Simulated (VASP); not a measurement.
Geometry relaxation of Ta (part 1 of 3)

- system: Ta (2 atoms in the cell)
- method: Kohn-Sham DFT of a periodic cell, PBE, VASP PAW PBE potentials, recommended, no spin polarisation (VASP 6.6.1)

The structure derives from an entry of the Crystallography Open Database. It belongs to a series of runs on one base structure; here: atom 1 moved 0.75 A.

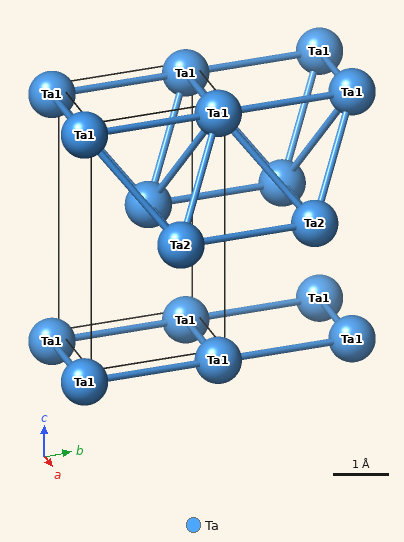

*The structure as given in the input (ball-and-stick view of the cell of the calculation, repeated 2 × 2 × 1, seen slightly off an axis; atoms are numbered from 1 in the order of the input).*

**INCAR**
```
SYSTEM = Ta
PREC = Accurate ; ENCUT = 600
EDIFF = 1E-6 ; ISMEAR = 1
SIGMA = 0.1 ; LREAL = .False.
LASPH = .True. ; NELM = 60
ALGO = Normal ; ISIF = 3
LWAVE = .False. ; LCHARG = .False.
GGA = PE ; IBRION = 2
NSW = 60 ; EDIFFG = -0.01
```

**KPOINTS**
```
regular mesh
0
Gamma
  10 10 6
  0 0 0
```

**POSCAR**
```
Ta
1.0
   -1.6512800000      1.6512800000      1.6512800000
    1.6512800000     -1.6512800000      1.6512800000
    3.3025600000      3.3025600000      0.0000000000
Ta
2
Direct
    0.0816489800      0.9304872000      0.9732469900
    0.4183510200      0.5695128000      0.5267530100
```

Launch command:
```bash
cat potpaw_PBE.64/Ta_pv/POTCAR > POTCAR
mpirun -np 1 vasp_std > vasp.out
```

**OSZICAR**
```
N       E                     dE             d eps       ncg     rms          rms(c)
DAV:   1     0.167524985833E+03    0.16752E+03   -0.13265E+04  9120   0.168E+03
DAV:   2    -0.199278041902E+02   -0.18745E+03   -0.18590E+03 11227   0.419E+02
DAV:   3    -0.236230115348E+02   -0.36952E+01   -0.36426E+01 12151   0.542E+01
DAV:   4    -0.236507605139E+02   -0.27749E-01   -0.27564E-01 10643   0.501E+00
DAV:   5    -0.236511529994E+02   -0.39249E-03   -0.39238E-03 12380   0.454E-01    0.198E+01
DAV:   6    -0.229697285188E+02    0.68142E+00   -0.92657E-01  9477   0.951E+00    0.997E+00
DAV:   7    -0.227681452126E+02    0.20158E+00   -0.66405E-01 10870   0.789E+00    0.596E-01
DAV:   8    -0.227660267932E+02    0.21184E-02   -0.11665E-02 12179   0.103E+00    0.310E-01
DAV:   9    -0.227654676300E+02    0.55916E-03   -0.19738E-03 10464   0.462E-01    0.738E-02
DAV:  10    -0.227654532624E+02    0.14368E-04   -0.63296E-05 11983   0.778E-02    0.360E-02
DAV:  11    -0.227654553514E+02   -0.20889E-05   -0.15538E-05 10947   0.439E-02    0.562E-03
DAV:  12    -0.227654545235E+02    0.82792E-06   -0.17688E-06  7206   0.163E-02
   1 F= -.22765455E+02 E0= -.22765548E+02  d E =-.227655E+02
       N       E                     dE             d eps       ncg     rms          rms(c)
DAV:   1    -0.282426698528E+02   -0.54772E+01   -0.41333E+02  9148   0.258E+02    0.181E+01
DAV:   2    -0.235598687403E+02    0.46828E+01   -0.19253E+01  9183   0.429E+01    0.729E+00
DAV:   3    -0.225694847566E+02    0.99038E+00   -0.49399E+00 12367   0.192E+01    0.180E+00
DAV:   4    -0.225870141177E+02   -0.17529E-01   -0.94315E-02 10874   0.301E+00    0.104E+00
DAV:   5    -0.225964513499E+02   -0.94372E-02   -0.19645E-02 12284   0.111E+00    0.244E-01
DAV:   6    -0.225966820290E+02   -0.23068E-03   -0.13511E-03 11206   0.243E-01    0.941E-02
DAV:   7    -0.225966754829E+02    0.65461E-05   -0.16432E-04 11906   0.933E-02    0.423E-02
DAV:   8    -0.225966734868E+02    0.19961E-05   -0.36086E-05 11479   0.461E-02    0.560E-03
DAV:   9    -0.225966729700E+02    0.51677E-06   -0.29095E-06 10323   0.165E-02
   2 F= -.22596673E+02 E0= -.22596376E+02  d E =0.168782E+00
       N       E                     dE             d eps       ncg     rms          rms(c)
DAV:   1    -0.247002914535E+02   -0.21036E+01   -0.11158E+02  9120   0.112E+02    0.111E+01
DAV:   2    -0.234838485880E+02    0.12164E+01   -0.70198E+00  9624   0.278E+01    0.439E+00
DAV:   3    -0.230608756174E+02    0.42297E+00   -0.17525E+00 11479   0.132E+01    0.177E+00
DAV:   4    -0.230660681077E+02   -0.51925E-02   -0.43589E-02 11381   0.192E+00    0.964E-01
DAV:   5    -0.230682330413E+02   -0.21649E-02   -0.76360E-03 11682   0.777E-01    0.173E-01
DAV:   6    -0.230681502045E+02    0.82837E-04   -0.14994E-03 11024   0.360E-01    0.748E-02
DAV:   7    -0.230681543991E+02   -0.41946E-05   -0.88571E-05 11705   0.878E-02    0.214E-02
DAV:   8    -0.230681542683E+02    0.13077E-06   -0.54518E-06 11003   0.236E-02
   3 F= -.23068154E+02 E0= -.23068094E+02  d E =-.302700E+00
       N       E                     dE             d eps       ncg     rms          rms(c)
DAV:   1    -0.230741183212E+02   -0.59639E-02   -0.28953E-01  9141   0.622E+00    0.568E-01
DAV:   2    -0.230708582337E+02    0.32601E-02   -0.15835E-02  9736   0.129E+00    0.228E-01
DAV:   3    -0.230698840919E+02    0.97414E-03   -0.40495E-03 11717   0.618E-01    0.748E-02
DAV:   4    -0.230698997023E+02   -0.15610E-04   -0.68228E-05 11276   0.774E-02    0.455E-02
DAV:   5    -0.230699135214E+02   -0.13819E-04   -0.20386E-05 11913   0.370E-02    0.627E-03
DAV:   6    -0.230699134615E+02    0.59908E-07   -0.12647E-06  7182   0.108E-02
   4 F= -.23069913E+02 E0= -.23069871E+02  d E =-.304459E+00
       N       E                     dE             d eps       ncg     rms          rms(c)
DAV:   1    -0.233533368462E+02   -0.28342E+00   -0.72169E+01  9120   0.862E+01    0.536E+00
DAV:   2    -0.234066211372E+02   -0.53284E-01   -0.46868E+00  9568   0.227E+01    0.213E+00
DAV:   3    -0.233048095989E+02    0.10181E+00   -0.40339E-01 12620   0.626E+00    0.792E-01
DAV:   4    -0.233047582641E+02    0.51335E-04   -0.16657E-02 10240   0.102E+00    0.535E-01
DAV:   5    -0.233051858986E+02   -0.42763E-03   -0.22239E-03 12723   0.395E-01    0.226E-01
DAV:   6    -0.233053265268E+02   -0.14063E-03   -0.45668E-04 10541   0.181E-01    0.380E-02
DAV:   7    -0.233053259841E+02    0.54274E-06   -0.42202E-05 11752   0.605E-02    0.132E-02
DAV:   8    -0.233053251936E+02    0.79050E-06   -0.18836E-06  8766   0.142E-02
   5 F= -.23305325E+02 E0= -.23305175E+02  d E =-.235412E+00
       N       E                     dE             d eps       ncg     rms          rms(c)
DAV:   1    -0.233399315168E+02   -0.34606E-01   -0.10494E+01  9120   0.340E+01    0.215E+00
DAV:   2    -0.233411896908E+02   -0.12582E-02   -0.66968E-01  9680   0.855E+00    0.869E-01
DAV:   3    -0.233268190279E+02    0.14371E-01   -0.55558E-02 12606   0.233E+00    0.261E-01
DAV:   4    -0.233268135395E+02    0.54884E-05   -0.19540E-03 10254   0.360E-01    0.191E-01
DAV:   5    -0.233268955301E+02   -0.81991E-04   -0.26631E-04 12650   0.134E-01    0.836E-02
DAV:   6    -0.233269257468E+02   -0.30217E-04   -0.49368E-05 10632   0.571E-02    0.140E-02
DAV:   7    -0.233269253009E+02    0.44589E-06   -0.40556E-06 11332   0.195E-02
   6 F= -.23326925E+02 E0= -.23327000E+02  d E =-.257012E+00
       N       E                     dE             d eps       ncg     rms          rms(c)
DAV:   1    -0.232462368332E+02    0.80689E-01   -0.59165E+01  9295   0.846E+01    0.300E+00
DAV:   2    -0.234515002314E+02   -0.20526E+00   -0.39441E+00  9337   0.204E+01    0.113E+00
DAV:   3    -0.234399463571E+02    0.11554E-01   -0.84430E-02 12879   0.283E+00    0.286E-01
DAV:   4    -0.234392731786E+02    0.67318E-03   -0.38255E-03  9701   0.568E-01    0.176E-01
DAV:   5    -0.234393696742E+02   -0.96496E-04   -0.37637E-04 12811   0.160E-01    0.859E-02
DAV:   6    -0.234393963222E+02   -0.26648E-04   -0.55844E-05  9876   0.556E-02    0.162E-02
DAV:   7    -0.234393964196E+02   -0.97418E-07   -0.30183E-06 11904   0.140E-02
   7 F= -.23439396E+02 E0= -.23439149E+02  d E =-.112471E+00
       N       E                     dE             d eps       ncg     rms          rms(c)
DAV:   1    -0.233809141718E+02    0.58482E-01   -0.24219E+01  9260   0.530E+01    0.189E+00
DAV:   2    -0.234666832840E+02   -0.85769E-01   -0.16315E+00  9491   0.132E+01    0.692E-01
DAV:   3    -0.234612331532E+02    0.54501E-02   -0.36995E-02 12788   0.188E+00    0.190E-01
DAV:   4    -0.234609286503E+02    0.30450E-03   -0.16580E-03  9883   0.375E-01    0.128E-01
DAV:   5    -0.234609728046E+02   -0.44154E-04   -0.17947E-04 12656   0.112E-01    0.569E-02
DAV:   6    -0.234609814901E+02   -0.86854E-05   -0.21011E-05  9967   0.348E-02    0.106E-02
DAV:   7    -0.234609816490E+02   -0.15887E-06   -0.10948E-06  9210   0.815E-03
   8 F= -.23460982E+02 E0= -.23460681E+02  d E =-.134056E+00
       N       E                     dE             d eps       ncg     rms          rms(c)
DAV:   1    -0.234688941614E+02   -0.79127E-02   -0.21814E+01  9141   0.482E+01    0.186E+00
DAV:   2    -0.235425104089E+02   -0.73616E-01   -0.14656E+00  9813   0.125E+01    0.808E-01
DAV:   3    -0.235301082300E+02    0.12402E-01   -0.44236E-02 12578   0.197E+00    0.249E-01
DAV:   4    -0.235295033139E+02    0.60492E-03   -0.26297E-03 10567   0.449E-01    0.175E-01
DAV:   5    -0.235295661768E+02   -0.62863E-04   -0.21911E-04 12445   0.122E-01    0.273E-02
DAV:   6    -0.235295690562E+02   -0.28794E-05   -0.78273E-06 10191   0.250E-02    0.119E-02
DAV:   7    -0.235295687375E+02    0.31862E-06   -0.87514E-07  8011   0.101E-02
   9 F= -.23529569E+02 E0= -.23529485E+02  d E =-.685871E-01
       N       E                     dE             d eps       ncg     rms          rms(c)
DAV:   1    -0.235175414995E+02    0.12028E-01   -0.14247E+01  9162   0.390E+01    0.155E+00
DAV:   2    -0.235640248998E+02   -0.46483E-01   -0.96154E-01 10093   0.101E+01    0.675E-01
DAV:   3    -0.235554878193E+02    0.85371E-02   -0.28702E-02 12501   0.161E+00    0.195E-01
DAV:   4    -0.235551062233E+02    0.38160E-03   -0.17096E-03 10658   0.362E-01    0.140E-01
DAV:   5    -0.235551490736E+02   -0.42850E-04   -0.13590E-04 12249   0.981E-02    0.228E-02
DAV:   6    -0.235551513150E+02   -0.22414E-05   -0.64197E-06 10464   0.228E-02    0.955E-03
DAV:   7    -0.235551509587E+02    0.35628E-06   -0.63404E-07  7738   0.865E-03
  10 F= -.23555151E+02 E0= -.23555194E+02  d E =-.941693E-01
       N       E                     dE             d eps       ncg     rms          rms(c)
DAV:   1    -0.235526021083E+02    0.25492E-02   -0.16189E+00  9190   0.132E+01    0.531E-01
DAV:   2    -0.235575625605E+02   -0.49605E-02   -0.11078E-01 10457   0.343E+00    0.227E-01
DAV:   3    -0.235566339205E+02    0.92864E-03   -0.31376E-03 12116   0.537E-01    0.638E-02
DAV:   4    -0.235565920826E+02    0.41838E-04   -0.19903E-04 10907   0.122E-01    0.458E-02
DAV:   5    -0.235565996669E+02   -0.75842E-05   -0.14501E-05 11920   0.315E-02    0.864E-03
DAV:   6    -0.235566003884E+02   -0.72154E-06   -0.74016E-07  7612   0.768E-03
  11 F= -.23556600E+02 E0= -.23556801E+02  d E =-.956187E-01
       N       E                     dE             d eps       ncg     rms          rms(c)
DAV:   1    -0.235792358873E+02   -0.22636E-01   -0.36389E+00  9141   0.192E+01    0.545E-01
DAV:   2    -0.235928302832E+02   -0.13594E-01   -0.23230E-01  9848   0.492E+00    0.262E-01
DAV:   3    -0.235907026603E+02    0.21276E-02   -0.89058E-03 12613   0.784E-01    0.102E-01
DAV:   4    -0.235906188139E+02    0.83846E-04   -0.53608E-04 10347   0.180E-01    0.678E-02
DAV:   5    -0.235906113858E+02    0.74282E-05   -0.68740E-05 12645   0.683E-02    0.335E-02
DAV:   6    -0.235906130305E+02   -0.16448E-05   -0.56987E-06 10163   0.229E-02    0.298E-03
DAV:   7    -0.235906128963E+02    0.13421E-06   -0.77250E-07  7416   0.759E-03
  12 F= -.23590613E+02 E0= -.23591041E+02  d E =-.340125E-01
       N       E                     dE             d eps       ncg     rms          rms(c)
DAV:   1    -0.235902275533E+02    0.38548E-03   -0.75409E+00  9183   0.276E+01    0.781E-01
DAV:   2    -0.236187158098E+02   -0.28488E-01   -0.48378E-01  9778   0.708E+00    0.375E-01
DAV:   3    -0.236142108377E+02    0.45050E-02   -0.18904E-02 12705   0.114E+00    0.141E-01
DAV:   4    -0.236140337999E+02    0.17704E-03   -0.11253E-03 10314   0.262E-01    0.930E-02
DAV:   5    -0.236140173495E+02    0.16450E-04   -0.14512E-04 12637   0.993E-02    0.474E-02
DAV:   6    -0.236140206946E+02   -0.33451E-05   -0.12348E-05 10269   0.336E-02    0.389E-03
DAV:   7    -0.236140204381E+02    0.25642E-06   -0.15272E-06  9089   0.109E-02
  13 F= -.23614020E+02 E0= -.23614018E+02  d E =-.574200E-01
       N       E                     dE             d eps       ncg     rms          rms(c)
DAV:   1    -0.236117307796E+02    0.22899E-02   -0.16543E+00  9197   0.129E+01    0.367E-01
DAV:   2    -0.236181075321E+02   -0.63768E-02   -0.10646E-01  9715   0.332E+00    0.175E-01
DAV:   3    -0.236171484650E+02    0.95907E-03   -0.39740E-03 12746   0.524E-01    0.633E-02
DAV:   4    -0.236171069775E+02    0.41487E-04   -0.23955E-04 10414   0.120E-01    0.410E-02
DAV:   5    -0.236171033154E+02    0.36621E-05   -0.30958E-05 12494   0.458E-02    0.212E-02
DAV:   6    -0.236171041285E+02   -0.81307E-06   -0.26792E-06  9090   0.158E-02
  14 F= -.23617104E+02 E0= -.23617332E+02  d E =-.605037E-01
       N       E                     dE             d eps       ncg     rms          rms(c)
DAV:   1    -0.236299444164E+02   -0.12841E-01   -0.66066E-01  9120   0.816E+00    0.676E-01
DAV:   2    -0.236231898768E+02    0.67545E-02   -0.29493E-02 10723   0.174E+00    0.292E-01
DAV:   3    -0.236208970795E+02    0.22928E-02   -0.76290E-03 12347   0.770E-01    0.107E-01
DAV:   4    -0.236209155467E+02   -0.18467E-04   -0.23480E-04 10506   0.135E-01    0.757E-02
DAV:   5    -0.236209267244E+02   -0.11178E-04   -0.20696E-05 12606   0.344E-02    0.159E-02
DAV:   6    -0.236209280234E+02   -0.12990E-05   -0.31993E-06 10154   0.146E-02    0.383E-03
DAV:   7    -0.236209280135E+02    0.99049E-08   -0.15855E-07  6835   0.377E-03
  15 F= -.23620928E+02 E0= -.23621091E+02  d E =-.382388E-02
       N       E                     dE             d eps       ncg     rms          rms(c)
DAV:   1    -0.236245794359E+02   -0.36514E-02   -0.22378E-01  9120   0.476E+00    0.396E-01
DAV:   2    -0.236223192692E+02    0.22602E-02   -0.99171E-03 10751   0.101E+00    0.172E-01
DAV:   3    -0.236215378717E+02    0.78140E-03   -0.25932E-03 12369   0.450E-01    0.627E-02
DAV:   4    -0.236215446942E+02   -0.68225E-05   -0.79217E-05 10436   0.786E-02    0.441E-02
DAV:   5    -0.236215495201E+02   -0.48259E-05   -0.71177E-06 12612   0.202E-02    0.916E-03
DAV:   6    -0.236215501957E+02   -0.67559E-06   -0.10229E-06  7220   0.853E-03
  16 F= -.23621550E+02 E0= -.23621713E+02  d E =-.444607E-02
       N       E                     dE             d eps       ncg     rms          rms(c)
DAV:   1    -0.236312549865E+02   -0.97055E-02   -0.68803E-01  9127   0.879E+00    0.712E-01
DAV:   2    -0.236253477579E+02    0.59072E-02   -0.33319E-02 10387   0.188E+00    0.300E-01
DAV:   3    -0.236233682068E+02    0.19796E-02   -0.70378E-03 12206   0.775E-01    0.998E-02
DAV:   4    -0.236233834536E+02   -0.15247E-04   -0.18339E-04 10527   0.121E-01    0.664E-02
DAV:   5    -0.236233863841E+02   -0.29305E-05   -0.22146E-05 12521   0.363E-02    0.126E-02
DAV:   6    -0.236233858920E+02    0.49206E-06   -0.20820E-06  9388   0.127E-02
  17 F= -.23623386E+02 E0= -.23623710E+02  d E =-.183570E-02
       N       E                     dE             d eps       ncg     rms          rms(c)
DAV:   1    -0.236233863896E+02   -0.55097E-08   -0.32086E-05  9799   0.601E-02    0.486E-03
DAV:   2    -0.236233860959E+02    0.29373E-06   -0.14833E-06  7458   0.130E-02
  18 F= -.23623386E+02 E0= -.23623709E+02  d E =-.183590E-02
       N       E                     dE             d eps       ncg     rms          rms(c)
DAV:   1    -0.236235454636E+02   -0.15907E-03   -0.38834E-02  9197   0.202E+00    0.588E-02
DAV:   2    -0.236236985634E+02   -0.15310E-03   -0.25431E-03 10303   0.517E-01    0.280E-02
DAV:   3    -0.236236810179E+02    0.17545E-04   -0.50872E-05 12421   0.646E-02    0.111E-02
DAV:   4    -0.236236792045E+02    0.18134E-05   -0.62456E-06 10939   0.193E-02    0.578E-03
DAV:   5    -0.236236793234E+02   -0.11887E-06   -0.32517E-07  7395   0.493E-03
  19 F= -.23623679E+02 E0= -.23624000E+02  d E =-.293227E-03
       N       E                     dE             d eps       ncg     rms          rms(c)
DAV:   1    -0.236230859346E+02    0.59327E-03   -0.27411E-01  9211   0.535E+00    0.157E-01
DAV:   2    -0.236241657609E+02   -0.10798E-02   -0.17912E-02 10247   0.137E+00    0.748E-02
DAV:   3    -0.236240399324E+02    0.12583E-03   -0.36056E-04 12455   0.171E-01    0.295E-02
DAV:   4    -0.236240259483E+02    0.13984E-04   -0.44363E-05 10952   0.513E-02    0.153E-02
DAV:   5    -0.236240262088E+02   -0.26046E-06   -0.25335E-06 10766   0.131E-02
  20 F= -.23624026E+02 E0= -.23624325E+02  d E =-.640113E-03
       N       E                     dE             d eps       ncg     rms          rms(c)
DAV:   1    -0.236240972669E+02   -0.71319E-04   -0.21894E-02  9183   0.158E+00    0.819E-02
DAV:   2    -0.236241327674E+02   -0.35500E-04   -0.14473E-03 10072   0.397E-01    0.330E-02
DAV:   3    -0.236241126909E+02    0.20076E-04   -0.76334E-05 12270   0.860E-02    0.865E-03
DAV:   4    -0.236241120280E+02    0.66291E-06   -0.26507E-06 10326   0.138E-02
  21 F= -.23624112E+02 E0= -.23624416E+02  d E =-.858192E-04
       N       E                     dE             d eps       ncg     rms          rms(c)
DAV:   1    -0.236241167750E+02   -0.40840E-05   -0.15199E-02  9162   0.131E+00    0.671E-02
DAV:   2    -0.236241405537E+02   -0.23779E-04   -0.10089E-03 10093   0.332E-01    0.268E-02
DAV:   3    -0.236241264210E+02    0.14133E-04   -0.53677E-05 12291   0.721E-02    0.793E-03
DAV:   4    -0.236241258930E+02    0.52807E-06   -0.18717E-06  9777   0.116E-02
  22 F= -.23624126E+02 E0= -.23624433E+02  d E =-.996842E-04
       N       E                     dE             d eps       ncg     rms          rms(c)
DAV:   1    -0.236241739827E+02   -0.47562E-04   -0.10193E-02  9176   0.109E+00    0.642E-02
DAV:   2    -0.236241788019E+02   -0.48192E-05   -0.66357E-04 10219   0.268E-01    0.264E-02
DAV:   3    -0.236241679898E+02    0.10812E-04   -0.45614E-05 12180   0.672E-02    0.651E-03
DAV:   4    -0.236241683163E+02   -0.32649E-06   -0.12312E-06  8981   0.949E-03
  23 F= -.23624168E+02 E0= -.23624471E+02  d E =-.424233E-04
       N       E                     dE             d eps       ncg     rms          rms(c)
DAV:   1    -0.236241800301E+02   -0.12040E-04   -0.74428E-03  9183   0.929E-01    0.531E-02
DAV:   2    -0.236241829929E+02   -0.29628E-05   -0.48638E-04 10191   0.230E-01    0.214E-02
DAV:   3    -0.236241753285E+02    0.76644E-05   -0.33420E-05 12194   0.576E-02    0.634E-03
DAV:   4    -0.236241756665E+02   -0.33801E-06   -0.89899E-07  8253   0.824E-03
  24 F= -.23624176E+02 E0= -.23624473E+02  d E =-.497736E-04
```

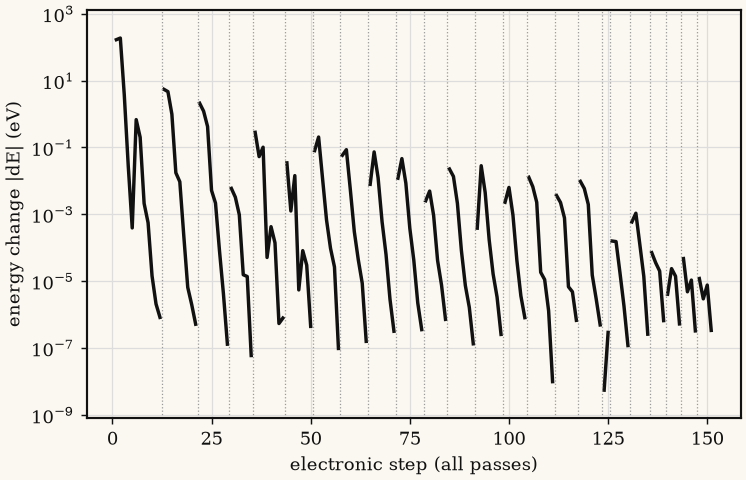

*Convergence of the self-consistent field: energy change |dE| against the electronic step. Each stretch between dotted lines is the SCF of one geometry step of a relaxation.*

The 24 ionic steps take 2 to 12 electronic steps each. The density is held fixed in the first few steps, and dE rises again when its update begins.

Time and hardware: the PBE cell relaxation behind this (2 atoms in its input) took 23 min on one MPI rank of Intel Xeon Platinum 8488C (Sapphire Rapids). The host was shared with other jobs.
